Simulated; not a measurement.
# Single-point calculation of Ti16I (part 1 of 2)

System: Ti16I (slab, 17 atoms in the cell).
Method: DFT PBE, scalar-relativistic, plane waves, PAW, spin-polarised.

The structure derives from an entry of the Crystallography Open Database. It belongs to a series of runs on one base structure; here: I at a top Ti site. Figures and captions count atoms from 1; the log counts them from 0 in places.

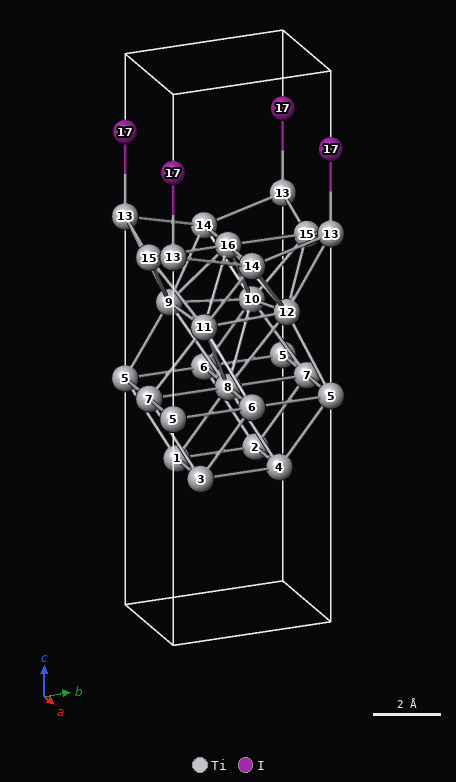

The structure (ball-and-stick view of the cell of the calculation, with the vacuum cut short, seen slightly off an axis; atoms are numbered from 1 in the order of the input). An atom can appear more than once, as a periodic image.

**Summary**

- outcome: converged
- electrons treated: 209
- free energy: −47501.3810 eV
- work function, top face: 4.72 eV
- work function, bottom face: 4.16 eV
- Fermi energy: 2.186 eV
- gap on the k-point mesh: none (metallic)
- net moment of the cell: −2.93 μB
- integrated absolute moment: 7.58 μB
- work function (upper face): 4.72 eV
- largest force (length of the vector): 0.721 eV/Å
- hardware: 4 threads of Intel Xeon (Sapphire Rapids), 32 GiB of memory available, shared host
- wall time: 9.5 min (CPU time 38 min)
- peak memory: 5.9 GiB

**Notes**

The program warns: the state was not tested for a lower one; the exchange-correlation potential is rough where the density is thin.

**Input**
```yaml
crystal:
  lattice:
    - [5.68459076, 0.0, 0.0]
    - [-1.89486358, 5.35948356, 0.0]
    - [0.0, 0.0, 26.9621733147]
  atoms:
    - { symbol: Ti, position: [0.2499999999, 0.2500000001, 0.3152564855], spin: -0.85 }
    - { symbol: Ti, position: [0.25, 0.7500000005, 0.3152564855], spin: -0.9 }
    - { symbol: Ti, position: [0.7499999995, 0.25, 0.3152564855], spin: -0.9 }
    - { symbol: Ti, position: [0.7499999996, 0.7500000004, 0.3152564855], spin: -0.85 }
    - { symbol: Ti, position: [0.0, 0.0, 0.4013298333], spin: 0.32 }
    - { symbol: Ti, position: [1.0e-10, 0.5000000004, 0.4013298333], spin: 0.15 }
    - { symbol: Ti, position: [0.4999999996, -1.0e-10, 0.4013298333], spin: 0.15 }
    - { symbol: Ti, position: [0.4999999997, 0.5000000003, 0.4013298333] }
    - { symbol: Ti, position: [0.2138305625, 0.2138305627, 0.4920949259] }
    - { symbol: Ti, position: [0.2824586524, 0.7175413481, 0.4849618507] }
    - { symbol: Ti, position: [0.7175413471, 0.2824586525, 0.4849618507] }
    - { symbol: Ti, position: [0.786169437, 0.7861694378, 0.4920949259] }
    - { symbol: Ti, position: [0.0, 0.0, 0.5852299116], spin: 0.61 }
    - { symbol: Ti, position: [1.0e-10, 0.5000000004, 0.5617874753], spin: 0.22 }
    - { symbol: Ti, position: [0.4999999996, -1.0e-10, 0.5617874753], spin: 0.22 }
    - { symbol: Ti, position: [0.4999999997, 0.5000000003, 0.562532087] }
    - { symbol: I, position: [0.0, 0.0, 0.681276854] }
basis:
  ecutwfc: 420.0
  fft_grid_basis: typed
kpoints:
  mp_grid: { grid: [11, 11, 1] }
hamiltonian:
  xc: pbe
  pseudopotentials: { kind: paw }
scf:
  occupations: { method: gaussian, width: 0.1 }
output:
  forces: true
  eigenvalues: true
  populations: true
  band_densities:
    - { e_range: [-2.0, -1.0] }
    - { e_range: [-1.0, -0.5] }
    - { e_range: [-0.5, -0.25] }
    - { e_range: [-0.25, 0.0] }
    - { e_range: [0.0, 0.25] }
    - { e_range: [0.25, 0.5] }
    - { e_range: [0.5, 1.0] }
    - { e_range: [1.0, 1.5] }
  band_residual_tolerance: 1.0e-05
  write_potential: true
  elf: true
  write_density: true
  volumetric_format: npy
efield:
  axis: 3
  dipole_correction: true
  ramp_width: 0.04
magnetization:
  spin_polarized: true
checkpoint:
  read: start.run
  write: ck
  compress: false
  write_wavefunctions: false
  write_every: 100000
```

Launch command:
```bash
dft run input.yaml --threads 4 --pin off --max-ram 8847MiB --backend cpu --events-out ev --progress --plain --runs-dir out
```

**The program's output**
```
Warning: checkpoint.read: spin seed differs: saved 55aa4022bad8…, current 9606003d70dc…; the loaded state replaces the seed-built initial guess (but the starting_ns of a DFT+U solve that opens without the state's occupation matrices), so the run may converge into the producing seed's basin, or, where the symmetry group that follows from this deck's starting moments and starting_ns does not hold the saved magnetisation, lose that magnetisation at its first build. Where atoms have moved since the state was saved, this difference can also decide whether moments are moved with them. A self-consistent run of this deck without the state starts from its starting moments and, under a DFT+U term, its starting_ns
Engine: dft, x86_64-unknown-linux-gnu
Pseudopotentials: kind: paw
Pseudopotential: Ti, paw, valence charge 12, recommended cutoff 420 eV (normal), Ti.paw
Pseudopotential: I, paw, valence charge 17, recommended cutoff 420 eV (normal), I.paw
Functional definition: PBE
  parameter kappa = 0.804
  parameter beta = 0.06672455060314922
  exchange = pbe_x(kappa = kappa, mu = beta*pi^2/3)
  correlation = pbe_c(beta = beta)
Crystal: 17 atoms, lattice volume = 821.442 Å³
Basis set: ecut = 420 eV, 16071 PW (Γ), exchange–correlation on 80×80×384 points (8 copies of the dense FFT grid, shifted against one another)
Bands: 129, of which v1, the nominal top of the filled ones, is band 105 counted from 1 (104 counted from 0)
Symmetry: 4 space group operations
k-points: 36 of 121
Non-local potential: Ti, projectors of the file, l = 0: 3, l = 1: 2, l = 2: 3, l = 3: 1
Non-local potential: I, projectors of the file, l = 0: 2, l = 1: 2, l = 2: 2, l = 3: 2
PAW form: soft (Blöchl's): semilocal exchange-correlation on the pseudo side does not see the compensation charge
PAW one-centre angular grid: Ti, 590 points (default); XC on 64 Gauss nodes
PAW one-centre angular grid: I, 590 points (default); XC on 64 Gauss nodes
Initial density: read from a saved state, or passed on in memory by an earlier SCF of this step, an earlier step, the calling program or the single point that the run made first
Stability of the state it starts from, as read at its close in the collinear treatment: not read negative (Ritz values of 1 − χ₀K, real part plus size of imaginary part, from 0.16 to 0.17, by its mixing steps under the symmetry group of the SCF that read it); its run was given moments
Starting moments: Σ|m| = 5.17 μB on 10 of 17 sites; this step starts from the density that it was given
Initial wavefunctions: pseudopotential atomic-orbital guess
Functional: x = pbe(κ = 0.804, μ = 0.2195149727645171), c = pbe(β = 0.06672455060314922)
iter 1 solved again at ethr=1.10e-6 eV; its pass at ethr=3.10e-3 eV (dr2=2.29e-3 eV) is discarded
SCF iter   1: F=—  HF=-47501.380442 eV  |F-HF|=—  |Δ(HF+E_count)|=         —  Δρ=1.81e-4 (↑1.50e-4 ↓1.81e-4)  dr2=2.66e-3  dr2_m=1.05e-4  M=-2.814 μB ∫|m|=7.503 μB  β_m=1.20  ethr=1.10e-6  p=-0.095 e·Å  D=-2.10e-2 V/Å  ΔV_dip=0.57 eV  dr2_dipole=5.50e-4  V_vac-E_F(+/−)=4.72/4.16 eV  ⟨swp⟩=4.5  Hψ=68965  notcnv=0
efield: sawtooth ramp at fractional position 0.9800 (handed on by an earlier solve), width 0.0400; the density the first Hamiltonian is built on has a dipole p = -0.095 e·Å; the dipole correction subtracts the counter field D = -2.10e-2 V/Å, which shifts the + side's vacuum level by +0.57 eV against the − side's; the planar-averaged density in the ramp window peaks in size at 1.7e-6 e/Å³
preconditioner: auto → LDOS  [metal: Δε(μ)=0.001 eV  Ē_g=2.711 eV  σ=0.100 eV  W_gap=0.01  n_scr=126 (ndim 8)  ℏωp=10.9 eV  f_vac=0.547  D(μ)=29.01/eV (n_scr^D=236)]
spin=Collinear: LDOS preconditioning applied to the charge; magnetization (m = ρ↑ − ρ↓) channel mixes plain (no charge-response kernel on spin).
SCF iter   2: F=—  HF=-47501.380522 eV  |F-HF|=—  |Δ(HF+E_count)|=   8.01e-5  Δρ=9.86e-5 (↑9.86e-5 ↓8.64e-5)  dr2=7.37e-4  dr2_m=1.61e-5  M=-2.851 μB ∫|m|=7.513 μB  β_m=0.44  ethr=1.10e-6  p=-0.095 e·Å  D=-2.09e-2 V/Å  ΔV_dip=0.56 eV  dr2_dipole=1.01e-4  V_vac-E_F(+/−)=4.72/4.16 eV  ⟨swp⟩=1.3  Hψ=9332  notcnv=0
density mixer auto → msr1: a metal under ldos (density of states about μ 3.40 of a free-electron gas's, 126 screened modes)
SCF iter   3: F=—  HF=-47501.380533 eV  |F-HF|=—  |Δ(HF+E_count)|=   1.12e-5  Δρ=6.36e-5 (↑6.36e-5 ↓3.70e-5)  dr2=4.10e-5  dr2_m=1.26e-5  M=-2.889 μB ∫|m|=7.525 μB  β_m=0.72  ethr=3.53e-7  p=-0.094 e·Å  D=-2.08e-2 V/Å  ΔV_dip=0.56 eV  dr2_dipole=3.92e-6  V_vac-E_F(+/−)=4.72/4.16 eV  ⟨swp⟩=2.0  Hψ=11234  notcnv=0
SCF iter   4: F=—  HF=-47501.380974 eV  |F-HF|=—  |Δ(HF+E_count)|=   4.41e-4  Δρ=3.66e-5 (↑3.66e-5 ↓2.25e-5)  dr2=2.44e-5  dr2_m=4.70e-6  M=-2.901 μB ∫|m|=7.529 μB  β_m=0.74  ethr=1.96e-8  p=-0.095 e·Å  D=-2.09e-2 V/Å  ΔV_dip=0.56 eV  dr2_dipole=4.11e-6  V_vac-E_F(+/−)=4.72/4.16 eV  ⟨swp⟩=2.3  Hψ=15224  notcnv=0
SCF iter   5: F=—  HF=-47501.380980 eV  |F-HF|=—  |Δ(HF+E_count)|=   5.32e-6  Δρ=2.12e-5 (↑2.12e-5 ↓1.99e-5)  dr2=1.05e-6  dr2_m=3.05e-6  M=-2.907 μB ∫|m|=7.530 μB  β_m=0.87  ethr=1.17e-8  p=-0.095 e·Å  D=-2.09e-2 V/Å  ΔV_dip=0.56 eV  dr2_dipole=9.59e-8  V_vac-E_F(+/−)=4.72/4.16 eV  ⟨swp⟩=2.0  Hψ=11463  notcnv=0
SCF iter   6: F=—  HF=-47501.380985 eV  |F-HF|=—  |Δ(HF+E_count)|=   5.70e-6  Δρ=1.24e-5 (↑9.86e-6 ↓1.24e-5)  dr2=1.02e-6  dr2_m=8.26e-7  M=-2.916 μB ∫|m|=7.533 μB  β_m=0.93  ethr=5.01e-10  p=-0.095 e·Å  D=-2.09e-2 V/Å  ΔV_dip=0.56 eV  dr2_dipole=1.17e-7  V_vac-E_F(+/−)=4.72/4.16 eV  ⟨swp⟩=3.0  Hψ=19347  notcnv=0
SCF iter   7: F=—  HF=-47501.380987 eV  |F-HF|=—  |Δ(HF+E_count)|=   1.89e-6  Δρ=8.89e-6 (↑8.89e-6 ↓7.49e-6)  dr2=8.42e-7  dr2_m=3.95e-7  M=-2.921 μB ∫|m|=7.535 μB  β_m=0.97  ethr=4.89e-10  p=-0.095 e·Å  D=-2.09e-2 V/Å  ΔV_dip=0.56 eV  dr2_dipole=3.91e-10  V_vac-E_F(+/−)=4.72/4.16 eV  ⟨swp⟩=2.1  Hψ=15952  notcnv=0
SCF iter   8: F=—  HF=-47501.380988 eV  |F-HF|=—  |Δ(HF+E_count)|=   1.15e-6  Δρ=5.21e-6 (↑4.86e-6 ↓5.21e-6)  dr2=2.53e-7  dr2_m=1.59e-7  M=-2.924 μB ∫|m|=7.536 μB  β_m=0.98  ethr=4.03e-10  p=-0.095 e·Å  D=-2.10e-2 V/Å  ΔV_dip=0.56 eV  dr2_dipole=2.15e-9  V_vac-E_F(+/−)=4.72/4.16 eV  ⟨swp⟩=2.6  Hψ=16434  notcnv=0
SCF iter   9: F=—  HF=-47501.380989 eV  |F-HF|=—  |Δ(HF+E_count)|=   5.52e-7  Δρ=4.18e-6 (↑3.30e-6 ↓4.18e-6)  dr2=3.13e-7  dr2_m=6.39e-8  M=-2.927 μB ∫|m|=7.537 μB  β_m=0.90  ethr=4.78e-11  p=-0.095 e·Å  D=-2.09e-2 V/Å  ΔV_dip=0.56 eV  dr2_dipole=1.06e-8  V_vac-E_F(+/−)=4.72/4.16 eV  ⟨swp⟩=27.2  Hψ=89038  notcnv=0
SCF iter  10: F=—  HF=-47501.380989 eV  |F-HF|=—  |Δ(HF+E_count)|=   6.91e-8  Δρ=2.60e-6 (↑1.81e-6 ↓2.60e-6)  dr2=1.02e-7  dr2_m=2.78e-8  M=-2.927 μB ∫|m|=7.537 μB  β_m=0.95  ethr=1.21e-10  p=-0.095 e·Å  D=-2.09e-2 V/Å  ΔV_dip=0.56 eV  dr2_dipole=9.05e-9  V_vac-E_F(+/−)=4.72/4.16 eV  ⟨swp⟩=3.0  Hψ=16660  notcnv=0
SCF iter  11: F=-47501.380989 eV  HF=-47501.380989 eV  |F-HF|=2.16e-9  |Δ(HF+E_count)|=   7.31e-8  Δρ=1.01e-6 (↑1.01e-6 ↓9.48e-7)  dr2=2.00e-8  dr2_m=4.48e-9  M=-2.926 μB ∫|m|=7.537 μB  ethr=4.78e-11  p=-0.095 e·Å  D=-2.09e-2 V/Å  ΔV_dip=0.56 eV  dr2_dipole=6.97e-10  V_vac-E_F(+/−)=4.72/4.16 eV  ⟨swp⟩=17.2  Hψ=68188  notcnv=0
SCF 1 converged in 11 iterations: F = -47501.380989 eV  dr2 = 2.00e-8
  greatest PAW one-centre occupation: 0.999 electrons in one spin orbital (limit 2), on the Ti atom at site 7 (counted from 0), in its partial waves of l = 0
```

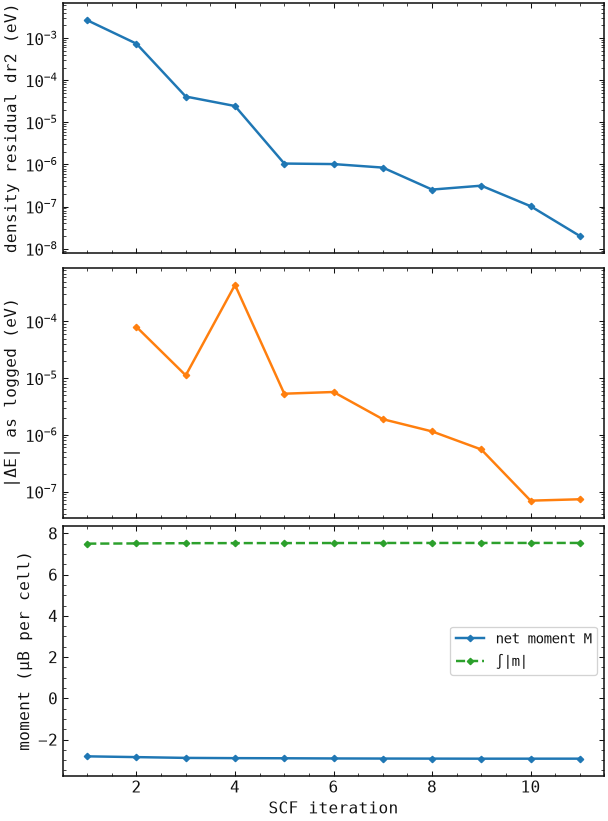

Convergence of the self-consistent field: density residual dr2, size of the energy change and magnetic moment against the SCF iteration. The residual falls almost steadily, with no more than small rises. The net moment goes from −2.8 to −2.9 μB per cell.

```
WARN: The output density's exchange-correlation potential varies sharply where the density is thin. Do not read a vacuum level from v_tot or v_xc, or from such a field of the output density. On a cell that repeats whose density bears no net charge and no dipole along the vacuum's axis use v_es (v_loc + v_h of the components); under efield.dipole_correction with no amplitude use v_es + v_field, which holds any external_charges[].barrier, or the levels of the report's work_function block, which leave it out; under a non-zero efield.amplitude the vacuum is tilted and has no level; on a cell that repeats and bears such a dipole with no correction it is tilted too, and efield.dipole_correction with no amplitude gives each side of its ramp a level where efield: is served; in a cell that repeats whose density bears a net charge (total_charge, or a fill off its count) it is curved and has none; of a slab under crystal.periodic whose density bears no net charge use v_es, which has a level on each side, short of where the two are joined; of another it falls or rises all the way out and has none; of a slab beside external_charges read slab_vacuum_level instead, which it has where they leave it neutral. The grid or the basis barely resolves most such structure, and the values can differ between equally converged runs; as a rule a tighter scf.convergence.dr2_threshold does not remove it. Where the density itself ripples (under the LDA too) a higher basis.ecutwfc lessens it. The files hold the spikes' plane waves up to the density's cutoff. Files: v_tot_of_output_density and the like, and their columns of v_z.tsv (output.write_potential); v_xc_of_output_density and the like, and their columns of v_comp_z.tsv (output.write_potential_components). Measured: with its Gaussian average of σ = 0.25 Å subtracted twice, the exchange-correlation potential is over 0.1 eV at 1393 of the grid points where the equally averaged density (valence and model cores) is under 1e-3 e/Å³, and 0.866 eV at the most among them, at an averaged density of 9.2e-4 e/Å³. The input density's (outcome.potential() and, of a run that writes arrays, v_tot and v_xc) is over 0.1 eV, so measured, at 1329 points of its own thin density, 0.864 eV at the most. See output.write_potential in the manual, Limitations
NSCF: frozen V_eff on 36 k-points
efield: sawtooth ramp at fractional position 0.9800 (kept from the solve that this one continues, or follows in the run), width 0.0400; the density the first Hamiltonian is built on has a dipole p = -0.095 e·Å; the dipole correction subtracts the counter field D = -2.09e-2 V/Å, which shifts the + side's vacuum level by +0.56 eV against the − side's; the planar-averaged density in the ramp window peaks in size at 1.7e-6 e/Å³
SCF converged after 11 iterations
Magnetization: -2.9257 μB (103.0371 up, 105.9629 down)
Absolute magnetization: 7.5821 μB (∫|ρ↑−ρ↓|, with the PAW one-centre terms)
Spin contamination: 2.1900 ħ² per cell (⟨S²⟩ above its minimum at these occupations)
Per-site moments (μB) at R_I (Å): [(-0.7855923251040635, 1.1724468434158999), (-0.8299633563388931, 1.1724468434158997), (-0.8299633563388938, 1.1724468434158999), (-0.7855923251040645, 1.1724468434158997), (0.28226225073720346, 1.1637292206794367), (0.12447452894263016, 1.1570788397335652), (0.12447452894263053, 1.1570788397335652), (0.017055301270328106, 1.1724468434158999), (-0.06599457903420372, 1.1018597056982402), (0.03174521194381208, 1.0971498240430289), (0.031745211943811885, 1.097149824043029), (-0.06599457903420361, 1.1018597056982404), (0.5459500837910372, 1.0682241517760211), (0.20687787413120617, 1.097149824043029), (0.20687787413120612, 1.0971498240430289), (-0.02038405481373608, 1.1018597056982402), (-0.014018700477140012, 1.0682241517760211)]
Free energy (F): -47501.380989 eV
Harris-Foulkes:  -47501.380989 eV  (|F-HF|=2.16e-9)
Internal energy: -47501.236271 eV  (E = F + TS)
E sigma→0 (E₀):  -47501.308630 eV
Entropy (-TS):   -0.144718 eV (-8.513 meV/atom)
Fermi energy:    2.185566 eV
Dipole field:    D = -0.020926 V/Å  (p = -0.094994 e·Å, saw-weighted, corrected)
Work function:   Φ+ = 4.7231 eV   Φ− = 4.1589 eV
Levels:          The Fermi level and band energies are counted from a zero that moves with the ramp; work functions are not
--- Per-component energies (eV) ---
  E_band       = -5088.093033
  E_kinetic    = 4537.771110
  E_local      = -236620.762143  (includes V_loc(G=0)·N_el)
  E_nonlocal   = 50.583894
  E_hartree    = 116086.729094
  E_xc         = -1677.678937
  E_vxc        = -2066.159276  (∫ρ·V_xc dr)
  E_paw        = -21582.638786  (= ΣΔE_a)
  E_vpaw       = -3158.576206  (= ΣTr[D̂ρ^β])
  E_aug_tail   = 0.001986  (compensation charges beyond the density's cutoff)
  E_efield     = 0.000994  (sawtooth field / dipole correction)
  E_vefield    = -4.408242  (∫n·V_field dr)
  E_ewald      = 91704.756516
  E_smearing   = -0.144718  (= −TS)
  E_closure    = -0.000000  (closes the sum)
  Σ components = -47501.380989   (vs F -47501.380989, Δ=0.00e0)
```
